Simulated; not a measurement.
# SnO₂: does the functional matter for S of electrons?

SnO₂, trigonal, space group R3̄m (No. 166), with a = 3.211 Å and c = 13.240 Å. The same cell, computed in the unnamed code with PBEsol and r²SCAN; rigid bands, constant relaxation time.

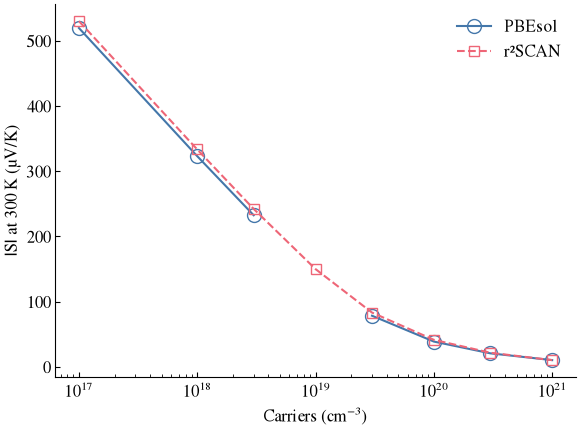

| functional | gap (eV) | |S| at 10²⁰ cm⁻³ (µV/K) |
| --- | --- | --- |
| PBEsol | 1.80 | 39 |
| r²SCAN | 2.43 | 42 |

At 10²⁰ cm⁻³ the functionals agree on |S| of electrons to within 4 µV/K. Points that the mesh of k-points doesn't resolve are missing. The runs have no spin–orbit coupling. This is not the usual form of SnO₂, which has the space group P4₂/mnm.

Wall times in the study that this comes from, which may hold more runs than are used here (unnamed code, SnO2, 12 atoms, k-mesh 6×6×6, cutoff 600 eV), all on 4 threads of Arm Neoverse V1, shared host:

| run | level | dense mesh | runs | wall time |
| --- | --- | --- | --- | --- |
| SCF | PBEsol | – | 1 | 15 s |
| cell relaxation | PBEsol | – | 2 | 83 to 96 s each |
| SCF, dense-mesh levels and bands, from a saved state | PBEsol | 12×12×12 | 1 | 55 s |
| SCF and states at listed k-points, from a saved state | PBEsol | – | 3 | 12 to 32 s each |
| SCF | r2SCAN | – | 1 | 18 s |
| SCF, dense-mesh levels and bands, from a saved state | r2SCAN | 12×12×12 | 1 | 77 s |
| SCF and states at listed k-points, from a saved state | r2SCAN | – | 3 | 17 to 62 s each |

Each time is that of one step. Some steps read the files of earlier runs, which need not all be listed here.
